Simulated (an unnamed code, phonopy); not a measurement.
# BeSe (F-43m): thermal expansion under pressure, part 2 of 3

Wanted: expansion, heat capacity and stiffness of BeSe along isobars.

unnamed code; DFT RPBE, scalar-relativistic, plane waves, PAW.

So far. Step 2 (Probe on a coarse mesh): The start is under 7.6 GPa at this level and looks like an insulator or semiconductor on this mesh. Step 5 (Tight relaxation): The residual pressure is 0.0022 GPa, small enough for phonons.

The database entry behind the starting cell differs from later determinations by our own check (about 1.3 % short), so it need not match the best structure at ambient conditions.

**7. Relaxation under pressure, pressure 5 GPa**

The study at pressure needs a start near its own equilibrium, so the cell is first relaxed to that pressure.

File input.yaml:

```yaml
crystal:
  lattice:
    - [0.0, 2.6118945372, 2.6118945372]
    - [2.6118945372, 0.0, 2.6118945372]
    - [2.6118945372, 2.6118945372, 0.0]
  atoms:
    - { symbol: Be, position: [0.0, 0.0, 0.0] }
    - { symbol: Se, position: [0.25, 0.25, 0.25] }
kpoints:
  mp_grid: { grid: [8, 8, 8] }
hamiltonian:
  xc: rpbe
scf:
  occupations: { method: fixed }
output:
  forces: true
  stress: true
  eigenvalues: true
relax:
  adjacent_minimum: "off"
  f_tol: 0.001
  max_steps: 60
  cell: { stress_tol: 0.05, p_target: 5.0 }
```

Command:

```sh
> dft run input.yaml --threads 4 --pin off --max-ram 8192MiB --backend cpu --events-out ev --progress --plain --runs-dir out
```

Numbers of over 12 decimals in the logs are rounded to 6 here.

What it wrote:

```text
[...]
Crystal: 2 atoms, lattice volume = 35.637 Å³
Basis set: ecut = 420 eV, 725 PW (Γ), exchange–correlation on 50×50×50 points (8 copies of the dense FFT grid, shifted against one another)
Bands: 13, of which v1, the nominal top of the filled ones, is band 9 counted from 1 (8 counted from 0)
Symmetry: 24 space group operations
[...]
k-points: 29 of 512 (time reversal used)
[...]
k-point 28: bands = [... 5 lower, -4.6985, 2.8068, 3.4205, 3.9410, 13.5406, 14.5668, 14.7679, 15.4304]
--- Relaxed structure (3 steps of the walk, 3 accepted, 1 SCFs on fresh bases) ---
[...]
cell:  # Å, volume = 33.4656 Å³
    - [0, 2.557738, 2.557738]
    - [2.557738, 0, 2.557738]
    - [2.557738, 2.557738, 0]
  atoms:
    - { symbol: Be, position: [0, 0, 0] }
    - { symbol: Se, position: [0.25, 0.25, 0.25] }
[key lines of the parts left out:]
SCF converged after 5 iterations
Free energy (F): -5570.338913 eV
Fermi energy:    7.284735 eV
P = ⅓ Tr σ = 5.0183 GPa (50.183 kbar)
```

Elapsed: 1.8 s, on 4 threads of Intel Xeon Platinum 8488C (Sapphire Rapids), shared host; peak memory 0.39 GiB; 5.7 s of CPU time.

The steps of the relaxation:

| step | energy less that of the first step (eV) | largest force component (eV/Å) | pressure (GPa) | volume (Å³) |
| --- | --- | --- | --- | --- |
| 1 | 0.0000 | 0.0000 | 0.00 | 35.64 |
| 2 | 0.0290 | 0.0000 | 4.75 | 33.57 |
| 3 | 0.0322 | 0.0000 | 5.02 | 33.47 |
| 4* | 0.0323 | 0.0000 | 5.02 | 33.47 |

Relaxation steps marked * repeat the geometry before them on a plane-wave basis chosen anew for their cell, so energy and pressure can jump there.

The run keeps the 24 symmetry operations that it works with, so distortions that break them were not tested.

| conventional cell, symmetrised | before | after | change |
| --- | --- | --- | --- |
| a (Å) | 5.224 | 5.115 | -2.1 % |
| b (Å) | 5.224 | 5.115 | -2.1 % |
| c (Å) | 5.224 | 5.115 | -2.1 % |
| volume (Å³/atom) | 17.82 | 16.73 | -6.1 % |

The relaxed structure:

```xyz
2
Lattice="0.0000 2.5577 2.5577 2.5577 0.0000 2.5577 2.5577 2.5577 0.0000" Properties=species:S:1:pos:R:3 pbc="T T T"
Be    0.0000    0.0000    0.0000
Se    1.2789    1.2789    1.2789
```

Numbers from this step:

```yaml
pressure: 5.018 GPa
gap_on_the_k_mesh: 2.704 eV
volume_per_atom: 16.73 Å³
```

The cell shrank by 6.1 % in volume.

**8. The quasi-harmonic study, pressure 5 GPa**

The study relaxes the crystal at several strains, solves the phonons on some of them and minimises the free energy at each temperature (static energy, vibrations, the electrons in a metal, and PV under a set pressure); the q-mesh sets how far the force constants reach.

File input.yaml:

```yaml
crystal:
  lattice:
    - [0.0, 2.5577376473, 2.5577376473]
    - [2.5577376473, 0.0, 2.5577376473]
    - [2.5577376473, 2.5577376473, 0.0]
  atoms:
    - { symbol: Be, position: [0.0, 0.0, 0.0] }
    - { symbol: Se, position: [0.25, 0.25, 0.25] }
kpoints:
  mp_grid: { grid: [8, 8, 8] }
hamiltonian:
  xc: rpbe
scf:
  occupations: { method: fixed }
output:
  eigenvalues: true
phonons:
  method: dfpt
  qmesh: [4, 4, 4]
  temperatures: { t_max: 800.0, t_step: 50 }
  thermal_expansion: { pressure: 5.0 }
```

What it wrote:

```text
Warning: phonons: the dynamical matrix that this run interpolates holds no multipole term above the dipole-dipole one, and a site of this crystal is no centre of inversion, so its interpolated transverse optical and acoustic branches and sound speeds can stay off near Gamma, and the density of states and the thermodynamics with them. What a run solves at a wave vector of phonons.qpoints, Gamma apart, where the deck admits one, is free of this, and under fd what a larger phonons.supercell samples
[...]
Crystal: 2 atoms, lattice volume = 33.466 Å³
Basis set: ecut = 487.2 eV, 869 PW (Γ), exchange–correlation on 54×54×54 points (8 copies of the dense FFT grid, shifted against one another)
Bands: 13, of which v1, the nominal top of the filled ones, is band 9 counted from 1 (8 counted from 0)
Symmetry: 24 space group operations
[...]
k-points: 29 of 512 (time reversal used)
[...]
SCF iter   1: F=—  HF=-5570.339082 eV  |F-HF|=—  |Δ(HF+E_count)|=         —  Δρ=1.68e-3  dr2=4.71e-4  ethr=1.77e-3  ⟨swp⟩=5.0  Hψ=1977  notcnv=0  defer=49
[...]
SCF iter   8: F=-5570.339298 eV  HF=-5570.339298 eV  |F-HF|=1.82e-12  |Δ(HF+E_count)|=  1.82e-11  Δρ=5.61e-8  dr2=1.32e-12  ethr=1.00e-12  ⟨swp⟩=6.6  Hψ=2008  notcnv=0
SCF 1 converged in 8 iterations: F = -5570.339298 eV  dr2 = 1.32e-12
[...]
relax step   1: F+E_penalty+E_count = -5570.33929783 eV  Δ(F+E_penalty+E_count) = +0.000e0 eV  max|allowed force component| = 1.729e-16 eV/Å  Δτ_max = 0.0000 Å  (8 SCF iters, accepted)
SCF converged after 8 iterations
Free energy (F): -5570.339298 eV
[...]
Internal energy: -5570.339298 eV  (E = F + TS)
E sigma→0 (E₀):  -5570.339298 eV
Fermi energy:    7.284685 eV
[...]
--- Stress (GPa, compression-positive) ---
        5.017697       0.000000      -0.000000
        0.000000       5.017697       0.000000
       -0.000000       0.000000       5.017697
  P = ⅓ Tr σ = 5.0177 GPa (50.177 kbar)
--- Band table (eV; the first three rows and the last of 29) ---
  k-point 0: bands = [... 5 lower, -6.5982, 7.2847, 7.2847, 7.2847, 11.9142, 12.3519, 12.3519, 12.3519]
  k-point 1: bands = [... 5 lower, -6.4409, 5.9670, 7.0695, 7.0695, 12.0220, 12.7085, 12.7085, 13.5930]
  k-point 2: bands = [... 5 lower, -6.0119, 3.8486, 6.6472, 6.6472, 11.9123, 13.2634, 13.2634, 15.8414]
  k-point 28: bands = [... 5 lower, -4.6985, 2.8068, 3.4205, 3.9409, 13.5405, 14.5664, 14.7676, 15.4304]
── thermal expansion: 3 new cells, 3 in all ──
thermal expansion: relaxation of cell 2
thermal expansion: relaxation of cell 3
── thermal expansion: 2 new cells, 5 in all ──
thermal expansion: relaxation of cell 4
thermal expansion: lower-state search of cell 4
thermal expansion: phonons of cell 4
thermal expansion: relaxation of cell 5
thermal expansion: phonons of cell 5
── thermal expansion: 6 new cells, 11 in all ──
thermal expansion: relaxation of cell 6
thermal expansion: relaxation of cell 7
thermal expansion: relaxation of cell 8
thermal expansion: relaxation of cell 9
thermal expansion: relaxation of cell 10
thermal expansion: relaxation of cell 11
thermal expansion: phonons of cell 6
thermal expansion: phonons of cell 7
thermal expansion: phonons of cell 8
--- Relaxed structure (1 steps of the walk, 1 accepted, 0 SCFs on fresh bases) ---
  F+E_penalty+E_count = -5570.33929783 eV   max|allowed force component| = 1.729e-16 eV/Å
  atoms:
    - { symbol: Be, position: [0.0, 0.0, 0.0] }
    - { symbol: Se, position: [0.25, 0.25, 0.25] }
--- Thermal expansion: 11 cells in 3 rounds, 5 GPa ---
  no lower state was reached at cell 4
  without vibrations: a 3.61743, b 3.61743, c 3.61743 Å, V 33.4722 Å³, B 89.48 GPa
  at 0 K: a 3.62720, b 3.62720, c 3.62720 Å, V 33.7442 Å³, B 87.91 GPa
  zero-point expansion: a +0.270, b +0.270, c +0.270, V +0.813 %
      T/K        a/Å        b/Å        c/Å       V/Å³ | expansion of a, b, c, V (1e-6/K)   | that of V in the mean from 25 °C | C_P, C_V (J/mol K of the cell) | B_T, B_S (GPa)
     0.00    3.62720    3.62720    3.62720    33.7442 |    0.00    0.00    0.00    0.00 |    8.44 |     0.000     0.000 |    87.91    87.91
   100.00    3.62737    3.62737    3.62737    33.7491 |    1.41    1.41    1.41    4.22 |   11.98 |    17.929    17.926 |    87.79    87.81
   200.00    3.62839    3.62839    3.62839    33.7773 |    4.18    4.18    4.18   12.54 |   15.68 |    31.446    31.390 |    87.27    87.43
   298.15    3.63025    3.63025    3.63025    33.8294 |    6.10    6.10    6.10   18.29 |       - |    39.257    39.081 |    86.51    86.90
   350.00    3.63146    3.63146    3.63146    33.8633 |    6.74    6.74    6.74   20.22 |   19.32 |    41.765    41.514 |    86.07    86.59
   450.00    3.63407    3.63407    3.63407    33.9364 |    7.56    7.56    7.56   22.69 |   20.83 |    44.860    44.456 |    85.19    85.96
   550.00    3.63692    3.63692    3.63692    34.0163 |    8.08    8.08    8.08   24.25 |   21.94 |    46.686    46.127 |    84.28    85.30
   650.00    3.63993    3.63993    3.63993    34.1009 |    8.45    8.45    8.45   25.34 |   22.81 |    47.864    47.149 |    83.36    84.62
   750.00    3.64306    3.64306    3.64306    34.1889 |    8.73    8.73    8.73   26.18 |   23.52 |    48.686    47.814 |    82.42    83.93
   800.00    3.64466    3.64466    3.64466    34.2340 |    8.85    8.85    8.85   26.54 |   23.83 |    49.013    48.061 |    81.95    83.58
  the static fit leaves 0.000 meV an atom of the energies and, of the stresses, 0.000 GPa of each cell's largest along a strain (root mean squares over the cells), whose Pulay part it has at -0.004 GPa
  vibrations' free energy: its fit leaves 0.0000 meV an atom at the most
  the electrons' free energy at temperature is not in it: every band gap is over 0.83 eV
  free energies summed between the sampled wave vectors
  estimated error of the fitted expansion in any direction: up to 0.029e-6/K, at 800 K (an estimate, not a bound: it was exceeded on models of known expansion)
  by sums over the sampled wave vectors an expansion of the volume parts by up to 0.45e-6/K
  by a static energy of one degree less an expansion of the volume parts by up to 0.01e-6/K
  band gaps on the cells' k-points are 2.631 to 2.809 eV
```

It took 5.3 min on 4 threads; peak memory 1 GiB; 20 min of CPU time.

Numbers from this step:

```yaml
gap_on_the_k_mesh: 2.703 eV
volume_expansion_coefficient_at_298_k: 18.29 1e-6/K
c_p_at_298_k: 19.63 J/mol-atom/K
entropy_at_298_k: 21.31 J/mol-atom/K
isothermal_bulk_modulus_at_298_k: 86.51 GPa
grueneisen_parameter_at_298_k: 0.8250
volume_at_298_k: 16.91 Å³/atom
principal_linear_expansion_coefficients_at_298_k: 6.098, 6.098, 6.098 1e-6/K
```

Strained cells of the study; zero-point energy where phonons were solved; the pressures are stresses at a fixed cutoff and can carry an offset from the finite basis. Expansion cells, by row:

| cell | \|a\| (Å) | \|b\| (Å) | \|c\| (Å) | V (Å³/atom) | E - E_lowest (meV/atom) | pressure, compression positive (GPa) | gap (eV) | zero-point energy (meV/atom) |
| --- | --- | --- | --- | --- | --- | --- | --- | --- |
| 1 | 3.617 | 3.617 | 3.617 | 16.73 | 15.08 | 5.014 | 2.703 | - |
| 2 | 3.646 | 3.646 | 3.646 | 17.14 | 5.041 | 2.965 | 2.759 | - |
| 3 | 3.588 | 3.588 | 3.588 | 16.34 | 30.17 | 7.25 | 2.645 | - |
| 4 | 3.618 | 3.618 | 3.618 | 16.74 | 14.89 | 4.981 | 2.704 | 62.64 |
| 5 | 3.636 | 3.636 | 3.636 | 16.99 | 8.079 | 3.68 | 2.739 | 61.51 |
| 6 | 3.63 | 3.63 | 3.63 | 16.91 | 10.02 | 4.083 | 2.728 | 61.87 |
| 7 | 3.642 | 3.642 | 3.642 | 17.09 | 6.053 | 3.218 | 2.752 | 61.1 |
| 8 | 3.655 | 3.655 | 3.655 | 17.26 | 2.979 | 2.385 | 2.775 | 60.34 |
| 9 | 3.582 | 3.582 | 3.582 | 16.25 | 34.5 | 7.808 | 2.631 | - |
| 10 | 3.6 | 3.6 | 3.6 | 16.49 | 23.68 | 6.357 | 2.668 | - |
| 11 | 3.674 | 3.674 | 3.674 | 17.53 | 0 | 1.195 | 2.809 | - |

Quasi-harmonic; a, b, c are the run's own cell vectors. Expansion, by row:

| T (K) | a (Å) | b (Å) | c (Å) | alpha (deg) | beta (deg) | gamma (deg) | cell volume (Å³/cell) | alpha_a (1e-6/K) | alpha_b (1e-6/K) | alpha_c (1e-6/K) | alpha_V (1e-6/K) | C_P (J/mol-atom/K) | C_V (J/mol-atom/K) | S (J/mol-atom/K) | B_T (GPa) | B_S (GPa) | Grueneisen | extrapolation | fit error (1e-6/K) |
| --- | --- | --- | --- | --- | --- | --- | --- | --- | --- | --- | --- | --- | --- | --- | --- | --- | --- | --- | --- |
| 0 | 3.627 | 3.627 | 3.627 | 60 | 60 | 60 | 33.74 | 0 | 0 | 0 | 0 | 0 | 0 | 0 | 87.91 | 87.91 | - | 0 | 0 |
| 50 | 3.627 | 3.627 | 3.627 | 60 | 60 | 60 | 33.74 | 0.36 | 0.36 | 0.36 | 1.09 | 3.676 | 3.676 | 1.44 | 87.89 | 87.89 | 0.264 | 0 | 0 |
| 100 | 3.627 | 3.627 | 3.627 | 60 | 60 | 60 | 33.75 | 1.41 | 1.41 | 1.41 | 4.22 | 8.964 | 8.963 | 5.78 | 87.79 | 87.81 | 0.42 | 0 | 0 |
| 150 | 3.628 | 3.628 | 3.628 | 60 | 60 | 60 | 33.76 | 2.79 | 2.79 | 2.79 | 8.37 | 12.68 | 12.67 | 10.14 | 87.58 | 87.65 | 0.589 | 0 | 0 |
| 200 | 3.628 | 3.628 | 3.628 | 60 | 60 | 60 | 33.78 | 4.18 | 4.18 | 4.18 | 12.54 | 15.72 | 15.7 | 14.22 | 87.27 | 87.43 | 0.709 | 0 | 0.01 |
| 250 | 3.629 | 3.629 | 3.629 | 60 | 60 | 60 | 33.8 | 5.29 | 5.29 | 5.29 | 15.88 | 18.02 | 17.96 | 17.99 | 86.9 | 87.17 | 0.782 | 0 | 0.01 |
| 298.1 | 3.63 | 3.63 | 3.63 | 60 | 60 | 60 | 33.83 | 6.1 | 6.1 | 6.1 | 18.29 | 19.63 | 19.54 | 21.31 | 86.51 | 86.9 | 0.825 | 0 | 0.01 |
| 300 | 3.63 | 3.63 | 3.63 | 60 | 60 | 60 | 33.83 | 6.12 | 6.12 | 6.12 | 18.37 | 19.68 | 19.59 | 21.43 | 86.5 | 86.89 | 0.826 | 0 | 0.01 |
| 350 | 3.631 | 3.631 | 3.631 | 60 | 60 | 60 | 33.86 | 6.74 | 6.74 | 6.74 | 20.22 | 20.88 | 20.76 | 24.56 | 86.07 | 86.59 | 0.855 | 0 | 0.01 |
| 400 | 3.633 | 3.633 | 3.633 | 60 | 60 | 60 | 33.9 | 7.21 | 7.21 | 7.21 | 21.62 | 21.77 | 21.6 | 27.41 | 85.64 | 86.28 | 0.875 | 0 | 0.01 |
| 450 | 3.634 | 3.634 | 3.634 | 60 | 60 | 60 | 33.94 | 7.56 | 7.56 | 7.56 | 22.69 | 22.43 | 22.23 | 30.01 | 85.19 | 85.96 | 0.889 | 0 | 0.01 |
| 500 | 3.635 | 3.635 | 3.635 | 60 | 60 | 60 | 33.98 | 7.85 | 7.85 | 7.85 | 23.55 | 22.94 | 22.7 | 32.4 | 84.74 | 85.63 | 0.899 | 0 | 0.01 |
| 550 | 3.637 | 3.637 | 3.637 | 60 | 60 | 60 | 34.02 | 8.08 | 8.08 | 8.08 | 24.25 | 23.34 | 23.06 | 34.61 | 84.28 | 85.3 | 0.908 | 0 | 0.01 |
| 600 | 3.638 | 3.638 | 3.638 | 60 | 60 | 60 | 34.06 | 8.28 | 8.28 | 8.28 | 24.84 | 23.67 | 23.35 | 36.65 | 83.82 | 84.96 | 0.914 | 0 | 0.01 |
| 650 | 3.64 | 3.64 | 3.64 | 60 | 60 | 60 | 34.1 | 8.45 | 8.45 | 8.45 | 25.34 | 23.93 | 23.57 | 38.56 | 83.36 | 84.62 | 0.92 | 0 | 0.01 |
| 700 | 3.641 | 3.641 | 3.641 | 60 | 60 | 60 | 34.14 | 8.6 | 8.6 | 8.6 | 25.79 | 24.15 | 23.76 | 40.34 | 82.89 | 84.27 | 0.925 | 0 | 0.01 |
| 750 | 3.643 | 3.643 | 3.643 | 60 | 60 | 60 | 34.19 | 8.73 | 8.73 | 8.73 | 26.18 | 24.34 | 23.91 | 42.01 | 82.42 | 83.93 | 0.929 | 0 | 0.02 |
| 800 | 3.645 | 3.645 | 3.645 | 60 | 60 | 60 | 34.23 | 8.85 | 8.85 | 8.85 | 26.54 | 24.51 | 24.03 | 43.59 | 81.95 | 83.58 | 0.933 | 0 | 0.03 |

Expansion coefficient against temperature; values in 1e-6/K:

| temperature (K) | volume | principal 1 |
| --- | --- | --- |
| 0 | 0 | 0 |
| 50 | 1.09 | 0.36 |
| 100 | 4.22 | 1.41 |
| 150 | 8.37 | 2.79 |
| 200 | 12.5 | 4.18 |
| 250 | 15.9 | 5.29 |
| 298 | 18.3 | 6.1 |
| 300 | 18.4 | 6.12 |
| 350 | 20.2 | 6.74 |
| 400 | 21.6 | 7.21 |
| 450 | 22.7 | 7.56 |
| 500 | 23.6 | 7.85 |
| 550 | 24.2 | 8.08 |
| 600 | 24.8 | 8.28 |
| 650 | 25.3 | 8.45 |
| 700 | 25.8 | 8.6 |
| 750 | 26.2 | 8.73 |
| 800 | 26.5 | 8.85 |

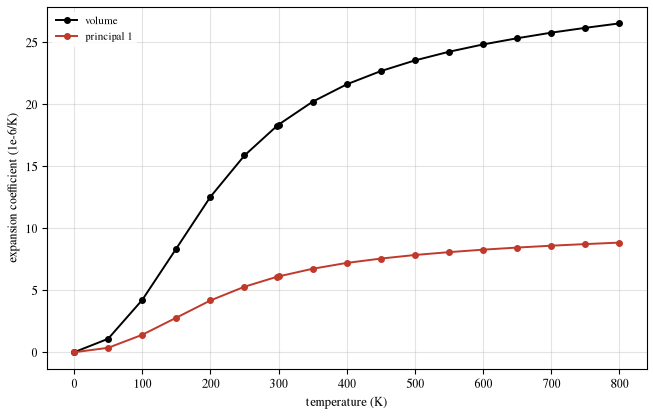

Expansion coefficient, plotted against temperature.

At 298 K the volume expansion is 18.3 × 10⁻⁶/K and B_T is 86.5 GPa. The program raised the cutoff to 487.2 eV by itself: with no cutoff typed, the study takes about 1.16 times the default for its relaxations and scales it with the volume for the phonons.

**9. Quasi-harmonic fit by phonopy**

This step: DFT RPBE, scalar-relativistic, plane waves, PAW (phonopy 4.10.0).

Numbers from this step:

```
volume expansion coefficient at 300 K : 18.27 1e-6/K
isothermal bulk modulus at 300 K      : 86.49 GPa
C_P at 300 K                          : 19.70 J/mol-atom/K
Grüneisen parameter at 300 K          : 0.822
```

Energy (each curve on its own zero) against volume; values in meV/atom:

| volume (Å³/atom) | static | F at 0 K | F at 300 K | F at 800 K |
| --- | --- | --- | --- | --- |
| 16.739 | 11.9 | 13.1 | 13.4 | 15.0 |
| 16.911 | 7.04 | 7.42 | 7.54 | 8.08 |
| 16.991 | 5.1 | 5.12 | 5.13 | 5.18 |
| 17.085 | 3.07 | 2.68 | 2.56 | 2.02 |
| 17.261 | 0 | -1.15 | -1.53 | -3.18 |

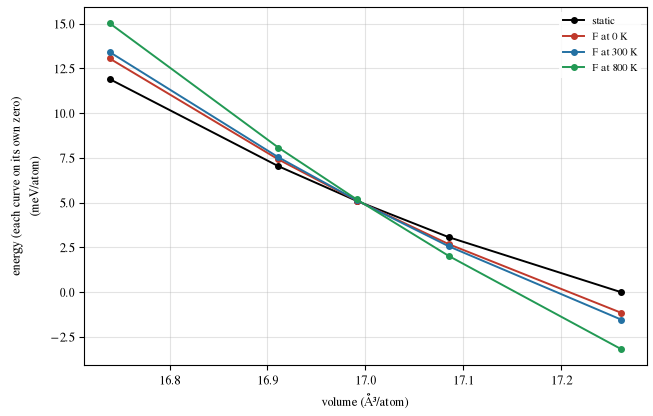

Energy (each curve on its own zero), plotted against volume.

At 5 GPa: the fit is of F + PV, and the F(V) shown holds no PV. Qha vinet, by row:

| T (K) | fitted volume (Å³/atom) | alpha_V (1e-6/K) | B_T (GPa) | C_P (J/mol-atom/K) | Grueneisen |
| --- | --- | --- | --- | --- | --- |
| 100 | 16.87 | 4.41 | 87.76 | 8.854 | 0.439 |
| 150 | 16.88 | 8.38 | 87.55 | 12.67 | 0.5883 |
| 200 | 16.89 | 12.4 | 87.25 | 15.71 | 0.7012 |
| 250 | 16.9 | 15.74 | 86.89 | 18.02 | 0.775 |
| 300 | 16.92 | 18.27 | 86.49 | 19.7 | 0.8216 |
| 350 | 16.93 | 20.15 | 86.08 | 20.9 | 0.8519 |
| 400 | 16.95 | 21.56 | 85.65 | 21.79 | 0.8725 |
| 450 | 16.97 | 22.65 | 85.21 | 22.45 | 0.8873 |
| 500 | 16.99 | 23.52 | 84.77 | 22.96 | 0.8984 |
| 550 | 17.01 | 24.22 | 84.33 | 23.36 | 0.907 |
| 600 | 17.03 | 24.81 | 83.88 | 23.68 | 0.914 |
| 650 | 17.05 | 25.31 | 83.43 | 23.95 | 0.9198 |
| 700 | 17.07 | 25.75 | 82.98 | 24.17 | 0.9247 |

Table of volume expansion coefficient by temperature; values in 1e-6/K:

| temperature (K) | phonopy-qha, Vinet | unnamed code's own study |
| --- | --- | --- |
| 100 | 4.41 | 4.22 |
| 150 | 8.38 | 8.37 |
| 200 | 12.4 | 12.5 |
| 250 | 15.7 | 15.9 |
| 300 | 18.3 | 18.4 |
| 350 | 20.1 | 20.2 |
| 400 | 21.6 | 21.6 |
| 450 | 22.6 | 22.7 |
| 500 | 23.5 | 23.6 |
| 550 | 24.2 | 24.2 |
| 600 | 24.8 | 24.8 |
| 650 | 25.3 | 25.3 |
| 700 | 25.8 | 25.8 |

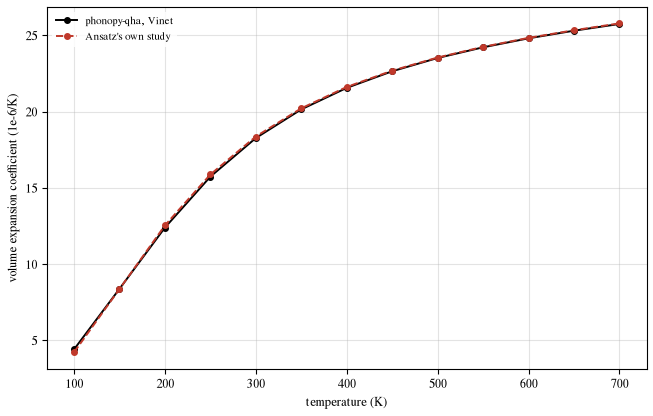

Volume expansion coefficient, plotted against temperature.

The fit gives a volume expansion of 18.3 × 10⁻⁶/K at 300 K, against 18.3 at 298 K from the study itself, whose static fit uses more cells.

**10. Relaxation under pressure, pressure 20 GPa**

The study at pressure needs a start near its own equilibrium, so the cell is first relaxed to that pressure.

This step: DFT RPBE, scalar-relativistic, plane waves, PAW (unnamed code).

File input.yaml:

```yaml
crystal:
  lattice:
    - [0.0, 2.6118945372, 2.6118945372]
    - [2.6118945372, 0.0, 2.6118945372]
    - [2.6118945372, 2.6118945372, 0.0]
  atoms:
    - { symbol: Be, position: [0.0, 0.0, 0.0] }
    - { symbol: Se, position: [0.25, 0.25, 0.25] }
kpoints:
  mp_grid: { grid: [8, 8, 8] }
hamiltonian:
  xc: rpbe
scf:
  occupations: { method: fixed }
output:
  forces: true
  stress: true
  eigenvalues: true
relax:
  adjacent_minimum: "off"
  f_tol: 0.001
  max_steps: 60
  cell: { stress_tol: 0.05, p_target: 20.0 }
```

What it wrote:

```text
[...]
Crystal: 2 atoms, lattice volume = 35.637 Å³
Basis set: ecut = 420 eV, 725 PW (Γ), exchange–correlation on 50×50×50 points (8 copies of the dense FFT grid, shifted against one another)
Bands: 13, of which v1, the nominal top of the filled ones, is band 9 counted from 1 (8 counted from 0)
Symmetry: 24 space group operations
[...]
k-points: 29 of 512 (time reversal used)
[...]
k-point 28: bands = [... 5 lower, -3.2572, 4.1021, 4.5265, 5.1173, 15.5181, 16.6057, 16.8844, 18.0395]
--- Relaxed structure (5 steps of the walk, 5 accepted, 1 SCFs on fresh bases) ---
[...]
cell:  # Å, volume = 29.3438 Å³
    - [0, 2.448098, 2.448098]
    - [2.448098, 0, 2.448098]
    - [2.448098, 2.448098, 0]
  atoms:
    - { symbol: Be, position: [0, 0, 0] }
    - { symbol: Se, position: [0.25, 0.25, 0.25] }
[key lines of the parts left out:]
SCF converged after 5 iterations
Free energy (F): -5570.036015 eV
Fermi energy:    9.160419 eV
P = ⅓ Tr σ = 19.9890 GPa (199.890 kbar)
```

Run time: 2.5 s. Hardware: 4 threads; peak memory 0.39 GiB; 8.1 s of CPU time.

Relaxation path:

| step | energy less that of the first step (eV) | largest force component (eV/Å) | pressure (GPa) | volume (Å³) |
| --- | --- | --- | --- | --- |
| 1 | 0.0000 | 0.0000 | 0.00 | 35.64 |
| 2 | 0.1938 | 0.0000 | 14.17 | 30.67 |
| 3 | 0.3773 | 0.0000 | 21.62 | 29.02 |
| 4 | 0.3327 | 0.0000 | 19.91 | 29.36 |
| 5 | 0.3349 | 0.0000 | 20.00 | 29.34 |
| 6* | 0.3352 | 0.0000 | 19.99 | 29.34 |

Relaxation steps marked * repeat the geometry before them on a plane-wave basis chosen anew for their cell, so energy and pressure can jump there.

The run keeps the 24 symmetry operations that it works with, so distortions that break them were not tested.

| conventional cell, symmetrised | before | after | change |
| --- | --- | --- | --- |
| a (Å) | 5.224 | 4.896 | -6.3 % |
| b (Å) | 5.224 | 4.896 | -6.3 % |
| c (Å) | 5.224 | 4.896 | -6.3 % |
| volume (Å³/atom) | 17.82 | 14.67 | -17.7 % |

Final coordinates:

```
Be Se
1.0
     0.00000    2.44810    2.44810
     2.44810    0.00000    2.44810
     2.44810    2.44810    0.00000
Be Se
1 1
Direct
  0.00000 0.00000 0.00000
  0.25000 0.25000 0.25000
```

This step gave:

```
pressure          : 19.99 GPa
gap on the k-mesh : 2.353 eV
volume per atom   : 14.67 Å³
```

The cell shrank by 17.7 % in volume.

(Part 2 of 3 ends here.)

[Logs are printed without paths, hosts, clocks, repeated set-up lines and the standing remarks that a program may print on its own settings, such as how far it seeks lower states.]

[Hosts, paths, dates, database ids (printed as entryN), source tags and the programs' standing remarks are cut or masked in the printed files.]

[A step with changed settings may run another functional than the one named; its input shows which.]
